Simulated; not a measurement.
**Run report: W₈O₂₃ (charge +2), field-gradient calculation (part 1 of 2)**

- system: W₈O₂₃ (defect cell, 31 atoms in the cell, total charge +2)
- method: DFT, PBE, plane waves, PAW, no spin polarisation

The structure derives from a Materials Project entry. Figures and captions count atoms from 1; the log counts them from 0 in places.

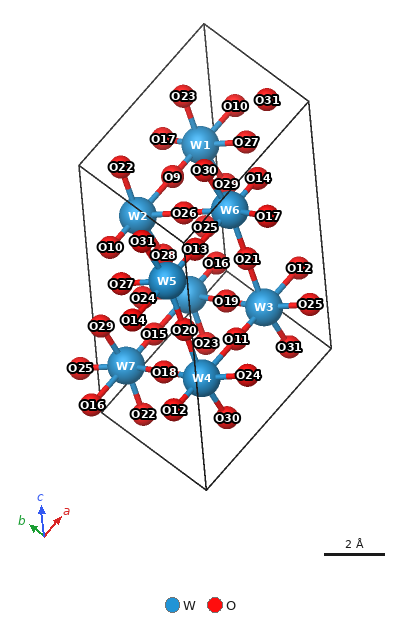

**Figure 1.** The structure as given in the input (ball-and-stick view of the reduced cell, seen slightly off an axis; bonded neighbours outside the cell are drawn too; atoms are numbered from 1 in the order of the input).

Input:
```yaml
crystal:
  lattice:
    - [-5.32499735, 5.32499735, 3.94449455]
    - [5.32499735, -5.32499735, 3.94449455]
    - [5.32499735, 5.32499735, -3.94449455]
  atoms:
    - { symbol: W, position: [0.467409075, 0.717409075, 0.25] }
    - { symbol: W, position: [0.967409075, 0.217409075, 0.25] }
    - { symbol: W, position: [0.967409075, 0.717409075, 0.75] }
    - { symbol: W, position: [0.467409075, 0.217409075, 0.75] }
    - { symbol: W, position: [0.282590925, 0.032590925, 0.25] }
    - { symbol: W, position: [0.782590925, 0.532590925, 0.25] }
    - { symbol: W, position: [0.782590925, 0.032590925, 0.75] }
    - { symbol: W, position: [0.282590925, 0.532590925, 0.75] }
    - { symbol: O, position: [0.244588355, 0.494588355, 0.25] }
    - { symbol: O, position: [0.744588355, 0.994588355, 0.25] }
    - { symbol: O, position: [0.744588355, 0.494588355, 0.75] }
    - { symbol: O, position: [0.244588355, 0.994588355, 0.75] }
    - { symbol: O, position: [0.505411645, 0.255411645, 0.25] }
    - { symbol: O, position: [0.005411645, 0.755411645, 0.25] }
    - { symbol: O, position: [0.005411645, 0.255411645, 0.75] }
    - { symbol: O, position: [0.505411645, 0.755411645, 0.75] }
    - { symbol: O, position: [0.625, 0.625, 0.25] }
    - { symbol: O, position: [0.625, 0.125, 0.75] }
    - { symbol: O, position: [0.125, 0.625, 0.75] }
    - { symbol: O, position: [0.375, 0.125, 0.5] }
    - { symbol: O, position: [0.875, 0.625, 0.5] }
    - { symbol: O, position: [0.875, 0.125, 0.0] }
    - { symbol: O, position: [0.375, 0.625, 0.0] }
    - { symbol: O, position: [0.375, 0.375, 0.75] }
    - { symbol: O, position: [0.875, 0.875, 0.75] }
    - { symbol: O, position: [0.875, 0.375, 0.25] }
    - { symbol: O, position: [0.375, 0.875, 0.25] }
    - { symbol: O, position: [0.125, 0.375, 0.5] }
    - { symbol: O, position: [0.625, 0.875, 0.5] }
    - { symbol: O, position: [0.625, 0.375, 0.0] }
    - { symbol: O, position: [0.125, 0.875, 0.0] }
total_charge: 2
kpoints:
  mp_grid: { grid: [3, 3, 3] }
scf:
  occupations: { method: fermi_dirac, width: 0.01 }
hamiltonian:
  xc: pbe
  pseudopotentials: { kind: paw }
output:
  forces: true
  stress: true
  populations: true
  efg: { quadrupole_moments_barn: { O: -0.02558 }, contact_densities: true }
basis:
  ecutrho_ratio: 9
  ecutwfc: "700 eV"
```

Machine: 1 thread of Intel Xeon (Sapphire Rapids), 16 GiB of memory available, shared host.

Launch command:
```bash
dft run input.yaml --threads 1 --pin off --max-ram 3072MiB --backend cpu --events-out ev --progress --plain --runs-dir out
```

Output:
```
W: output.efg is read without spin–orbit coupling, which moves field gradients at and beside such atoms by some per cent and up to a factor of two; PAW files take it under magnetization.noncollinear and magnetization.spin_orbit
Engine: dft, x86_64-unknown-linux-gnu
Pseudopotentials: kind: paw
Pseudopotential: W, paw, valence charge 14, recommended cutoff 420 eV (normal), W.paw
Pseudopotential: O, paw, valence charge 6, recommended cutoff 420 eV (normal), O.paw
Functional definition: PBE
  parameter kappa = 0.804
  parameter beta = 0.06672455060314922
  exchange = pbe_x(kappa = kappa, mu = beta*pi^2/3)
  correlation = pbe_c(beta = beta)
Crystal: 31 atoms, lattice volume = 447.394 Å³
Basis set: ecut = 700 eV, 18853 PW (Γ), exchange–correlation on 240×240×240 points (8 copies of the dense FFT grid, shifted against one another)
Bands: 155, of which v1, the nominal top of the filled ones, is band 124 counted from 1 (123 counted from 0)
Symmetry: 4 space group operations
Space group: C2/m (ITA 12), of the structure as read, at distance tolerance 7.6e-5 Å
k-points: 10 of 27
Non-local potential: W, projectors of the file, l = 0: 3, l = 1: 2, l = 2: 2, l = 3: 1
Non-local potential: O, projectors of the file, l = 0: 2, l = 1: 2, l = 2: 1
PAW form: soft (Blöchl's): semilocal exchange-correlation on the pseudo side does not see the compensation charge
PAW one-centre angular grid: W, 590 points (default); XC on 64 Gauss nodes
PAW one-centre angular grid: O, 110 points (default); XC on 64 Gauss nodes
Initial density: superposition of atomic densities (neutral atoms scaled as one to the charged cell's electrons: chi_scale 0, normalization atom), corrected by the library's trained network
Initial wavefunctions: pseudopotential atomic-orbital guess
Functional: x = pbe(κ = 0.804, μ = 0.2195149727645171), c = pbe(β = 0.06672455060314922)
SCF iter   1: F=—  HF=-96151.927993 eV  |F-HF|=—  |Δ(HF+E_count)|=         —  Δρ=1.74e-2  dr2=2.91e0  ethr=1.77e-3  ⟨swp⟩=6.6  Hψ=5472  notcnv=0  defer=183
preconditioner: auto → Resta (q_TF=auto, 2.473 Å⁻¹)  ε∞=5.8  [insulator: Δε(μ)=0.727 eV  Ē_g=10.863 eV  σ=0.010 eV  W_gap=1.00  n_scr=122 (ndim 8)  ℏωp=23.8 eV  f_vac=0.198  D(μ)=0.00/eV (n_scr^D=0)  ε∞_Penn≈5.8]
SCF iter   2: F=—  HF=-96151.290756 eV  |F-HF|=—  |Δ(HF+E_count)|=   6.37e-1  Δρ=8.69e-3  dr2=7.20e-1  ethr=1.17e-3  ⟨swp⟩=2.0  Hψ=1865  notcnv=0  defer=235
SCF iter   3: F=—  HF=-96151.139339 eV  |F-HF|=—  |Δ(HF+E_count)|=   1.51e-1  Δρ=8.24e-3  dr2=4.75e-1  ethr=2.90e-4  ⟨swp⟩=3.0  Hψ=2619  notcnv=0  defer=235
SCF iter   4: F=—  HF=-96151.062970 eV  |F-HF|=—  |Δ(HF+E_count)|=   7.64e-2  Δρ=2.40e-3  dr2=3.76e-2  ethr=1.92e-4  ⟨swp⟩=2.5  Hψ=2381  notcnv=0  defer=241
SCF iter   5: F=—  HF=-96151.062388 eV  |F-HF|=—  |Δ(HF+E_count)|=   5.82e-4  Δρ=1.50e-3  dr2=1.15e-2  ethr=1.52e-5  ⟨swp⟩=3.0  Hψ=2580  notcnv=0  defer=244
SCF iter   6: F=—  HF=-96151.062728 eV  |F-HF|=—  |Δ(HF+E_count)|=   3.40e-4  Δρ=6.56e-4  dr2=2.46e-3  ethr=4.63e-6  ⟨swp⟩=2.0  Hψ=2248  notcnv=0  defer=244
SCF iter   7: F=—  HF=-96151.063553 eV  |F-HF|=—  |Δ(HF+E_count)|=   8.25e-4  Δρ=2.08e-4  dr2=2.17e-4  ethr=9.90e-7  ⟨swp⟩=2.0  Hψ=2063  notcnv=0  defer=244
SCF iter   8: F=—  HF=-96151.063868 eV  |F-HF|=—  |Δ(HF+E_count)|=   3.14e-4  Δρ=2.02e-4  dr2=1.77e-4  ethr=8.75e-8  ⟨swp⟩=2.0  Hψ=2499  notcnv=0  defer=244
SCF iter   9: F=—  HF=-96151.063852 eV  |F-HF|=—  |Δ(HF+E_count)|=   1.60e-5  Δρ=3.49e-5  dr2=6.63e-6  ethr=7.13e-8  ⟨swp⟩=2.0  Hψ=2099  notcnv=0  defer=244
SCF iter  10: F=—  HF=-96151.064200 eV  |F-HF|=—  |Δ(HF+E_count)|=   3.49e-4  Δρ=1.89e-5  dr2=1.76e-6  ethr=2.67e-9  ⟨swp⟩=2.0  Hψ=2051  notcnv=0  defer=244
SCF iter  11: F=—  HF=-96151.064201 eV  |F-HF|=—  |Δ(HF+E_count)|=   1.10e-6  Δρ=1.85e-5  dr2=1.55e-6  ethr=7.11e-10  ⟨swp⟩=2.0  Hψ=2222  notcnv=0  defer=244
SCF iter  12: F=-96151.064201 eV  HF=-96151.064201 eV  |F-HF|=4.15e-8  |Δ(HF+E_count)|=   7.45e-8  Δρ=3.07e-6  dr2=5.81e-8  ethr=4.03e-11  ⟨swp⟩=12.3  Hψ=8276  notcnv=0
SCF 1 converged in 12 iterations: F = -96151.064201 eV  dr2 = 5.81e-8
  greatest PAW one-centre occupation: 1.000 electrons in one spin orbital (limit 2), on the W atom at site 5 (counted from 0), in its partial waves of l = 0
```

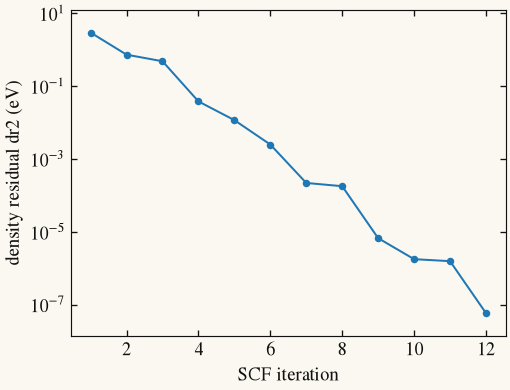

**Figure 2.** Convergence of the self-consistent field: density residual dr2 against the SCF iteration. The residual falls at every step.

```
SCF converged after 12 iterations
Free energy (F): -96151.064201 eV
Harris-Foulkes:  -96151.064201 eV  (|F-HF|=4.15e-8)
Internal energy: -96151.064201 eV  (E = F + TS)
E sigma→0 (E₀):  -96151.064201 eV
Fermi energy:    6.056679 eV
--- Per-component energies (eV) ---
  E_band       = -2887.691254
  E_kinetic    = 7537.313357
  E_local      = -21737.248666  (includes V_loc(G=0)·N_el)
  E_nonlocal   = 1084.072497
  E_hartree    = 8020.583789
  E_xc         = -3783.600088
  E_vxc        = -4009.022028  (∫ρ·V_xc dr)
  E_paw        = -72122.886361  (= ΣΔE_a)
  E_vpaw       = -1803.973088  (= ΣTr[D̂ρ^β])
  E_aug_tail   = -0.000095  (compensation charges beyond the density's cutoff)
  E_ewald      = -15149.298634
  E_smearing   = -0.000000  (= −TS)
  E_closure    = 0.000000  (closes the sum)
  E_deformation_potential = 27.568334  (in the stress; not in F)
  Σ components = -96151.064201   (vs F -96151.064201, Δ=0.00e0)
--- Forces (eV/Å), atoms counted from 1 ---
  atom   1  W     -0.82184217     0.82184217     0.30332700
  atom   2  W      4.28697305    -4.28697305     0.56323262
  atom   3  W     -1.12111135    -1.01121292    -0.49171732
  atom   4  W      1.01121292     1.12111135    -0.49171732
  atom   5  W     -4.28697305     4.28697305    -0.56323262
  atom   6  W      0.82184217    -0.82184217    -0.30332700
  atom   7  W     -1.01121292    -1.12111135     0.49171732
  atom   8  W      1.12111135     1.01121292     0.49171732
  atom   9  O     -0.49278486     0.49278486    -1.35901501
  atom  10  O     -0.54702930     0.54702930     1.10925561
  atom  11  O      0.02642246     0.00392561     0.24795027
  atom  12  O     -0.00392561    -0.02642246     0.24795027
  atom  13  O      0.54702930    -0.54702930    -1.10925561
  atom  14  O      0.49278486    -0.49278486     1.35901501
  atom  15  O      0.00392561     0.02642246    -0.24795027
  atom  16  O     -0.02642246    -0.00392561    -0.24795027
  atom  17  O      0.00000000    -0.00000000     0.00000000
  atom  18  O      0.00000000     0.00000000     0.00000000
  atom  19  O      0.00000000     0.00000000     0.00000000
  atom  20  O     -0.93264918    -2.55260309     0.26698561
  atom  21  O     -0.36480752    -0.30001002     0.02749959
  atom  22  O      0.93264918     2.55260309    -0.26698561
  atom  23  O      0.36480752     0.30001002    -0.02749959
  atom  24  O     -0.16903852    -0.16903852     0.00000000
  atom  25  O      0.16903852     0.16903852     0.00000000
  atom  26  O     -1.96638830     1.96638830    -0.57773156
  atom  27  O      1.96638830    -1.96638830     0.57773156
  atom  28  O     -2.55260309    -0.93264918    -0.26698561
  atom  29  O     -0.30001002    -0.36480752    -0.02749959
  atom  30  O      0.30001002     0.36480752     0.02749959
  atom  31  O      2.55260309     0.93264918     0.26698561
  max |Σ_I F_I| component: 1.33e-15 eV/Å
--- Stress (GPa, compression-positive) ---
        1.646590       0.809122      -0.686424
        0.809122       1.646590       0.686424
       -0.686424       0.686424       1.829902
  P = ⅓ Tr σ = 1.7077 GPa (17.077 kbar)
--- PAW observables at the nuclei: V_zz in 10²¹ V/m², potentials from the cell's mean, atoms counted from 1 ---
  atom   1  W  V_zz =   -19.823715   η = 0.8479   by run symmetry: allowed
            electrostatic potential = -14799.155775 V   contact ρ = 8822133.532986 e/Å³
  atom   2  W  V_zz =   +77.392258   η = 0.4376   by run symmetry: allowed
            electrostatic potential = -14798.372863 V   contact ρ = 8822107.923247 e/Å³
  atom   3  W  V_zz =   +15.194906   η = 0.3860   by run symmetry: allowed
            electrostatic potential = -14799.515263 V   contact ρ = 8822138.491611 e/Å³
  atom   4  W  V_zz =   +15.194906   η = 0.3860   by run symmetry: allowed
            electrostatic potential = -14799.515263 V   contact ρ = 8822138.491611 e/Å³
  atom   5  W  V_zz =   +77.392258   η = 0.4376   by run symmetry: allowed
            electrostatic potential = -14798.372863 V   contact ρ = 8822107.923247 e/Å³
  atom   6  W  V_zz =   -19.823715   η = 0.8479   by run symmetry: allowed
            electrostatic potential = -14799.155775 V   contact ρ = 8822133.532986 e/Å³
  atom   7  W  V_zz =   +15.194906   η = 0.3860   by run symmetry: allowed
            electrostatic potential = -14799.515263 V   contact ρ = 8822138.491611 e/Å³
  atom   8  W  V_zz =   +15.194906   η = 0.3860   by run symmetry: allowed
            electrostatic potential = -14799.515263 V   contact ρ = 8822138.491611 e/Å³
  atom   9  O  V_zz =    -3.127250   η = 0.7889   by run symmetry: allowed   C_q = +1.9343 MHz
            electrostatic potential = -622.371408 V   contact ρ = 2158.332620 e/Å³
  atom  10  O  V_zz =    -3.822326   η = 0.9408   by run symmetry: allowed   C_q = +2.3642 MHz
            electrostatic potential = -621.938190 V   contact ρ = 2159.201399 e/Å³
  atom  11  O  V_zz =    +1.471592   η = 0.8356   by run symmetry: allowed   C_q = -0.9102 MHz
            electrostatic potential = -622.958440 V   contact ρ = 2158.637511 e/Å³
  atom  12  O  V_zz =    +1.471592   η = 0.8356   by run symmetry: allowed   C_q = -0.9102 MHz
            electrostatic potential = -622.958440 V   contact ρ = 2158.637511 e/Å³
  atom  13  O  V_zz =    -3.822326   η = 0.9408   by run symmetry: allowed   C_q = +2.3642 MHz
            electrostatic potential = -621.938190 V   contact ρ = 2159.201399 e/Å³
  atom  14  O  V_zz =    -3.127250   η = 0.7889   by run symmetry: allowed   C_q = +1.9343 MHz
            electrostatic potential = -622.371408 V   contact ρ = 2158.332620 e/Å³
  atom  15  O  V_zz =    +1.471592   η = 0.8356   by run symmetry: allowed   C_q = -0.9102 MHz
            electrostatic potential = -622.958440 V   contact ρ = 2158.637511 e/Å³
  atom  16  O  V_zz =    +1.471592   η = 0.8356   by run symmetry: allowed   C_q = -0.9102 MHz
            electrostatic potential = -622.958440 V   contact ρ = 2158.637511 e/Å³
  atom  17  O  V_zz =    +5.558663   η = 0.3626   by run symmetry: allowed   C_q = -3.4382 MHz
            electrostatic potential = -622.665928 V   contact ρ = 2157.238022 e/Å³
  atom  18  O  V_zz =    +4.293379   η = 0.9638   by run symmetry: allowed   C_q = -2.6555 MHz
            electrostatic potential = -623.103918 V   contact ρ = 2157.290575 e/Å³
  atom  19  O  V_zz =    +4.293379   η = 0.9638   by run symmetry: allowed   C_q = -2.6555 MHz
            electrostatic potential = -623.103918 V   contact ρ = 2157.290575 e/Å³
  atom  20  O  V_zz =    -5.798416   η = 0.2852   by run symmetry: allowed   C_q = +3.5864 MHz
            electrostatic potential = -622.347413 V   contact ρ = 2157.637181 e/Å³
  atom  21  O  V_zz =    +4.659030   η = 0.4228   by run symmetry: allowed   C_q = -2.8817 MHz
            electrostatic potential = -623.040730 V   contact ρ = 2157.222628 e/Å³
  atom  22  O  V_zz =    -5.798416   η = 0.2852   by run symmetry: allowed   C_q = +3.5864 MHz
            electrostatic potential = -622.347413 V   contact ρ = 2157.637181 e/Å³
  atom  23  O  V_zz =    +4.659030   η = 0.4228   by run symmetry: allowed   C_q = -2.8817 MHz
            electrostatic potential = -623.040730 V   contact ρ = 2157.222628 e/Å³
  atom  24  O  V_zz =    -4.534717   η = 0.7303   by run symmetry: allowed   C_q = +2.8048 MHz
            electrostatic potential = -623.029399 V   contact ρ = 2157.355106 e/Å³
  atom  25  O  V_zz =    -4.534717   η = 0.7303   by run symmetry: allowed   C_q = +2.8048 MHz
            electrostatic potential = -623.029399 V   contact ρ = 2157.355106 e/Å³
  atom  26  O  V_zz =    +9.726960   η = 0.1737   by run symmetry: allowed   C_q = -6.0163 MHz
            electrostatic potential = -622.017449 V   contact ρ = 2157.328245 e/Å³
  atom  27  O  V_zz =    +9.726960   η = 0.1737   by run symmetry: allowed   C_q = -6.0163 MHz
            electrostatic potential = -622.017449 V   contact ρ = 2157.328245 e/Å³
  atom  28  O  V_zz =    -5.798416   η = 0.2852   by run symmetry: allowed   C_q = +3.5864 MHz
            electrostatic potential = -622.347413 V   contact ρ = 2157.637181 e/Å³
  atom  29  O  V_zz =    +4.659030   η = 0.4228   by run symmetry: allowed   C_q = -2.8817 MHz
            electrostatic potential = -623.040730 V   contact ρ = 2157.222628 e/Å³
  atom  30  O  V_zz =    +4.659030   η = 0.4228   by run symmetry: allowed   C_q = -2.8817 MHz
            electrostatic potential = -623.040730 V   contact ρ = 2157.222628 e/Å³
```

Time and hardware: the run behind this (31 atoms in its input) took 2 min on one thread of Intel Xeon Platinum 8488C (Sapphire Rapids). The machine was shared, and the program was a development build.
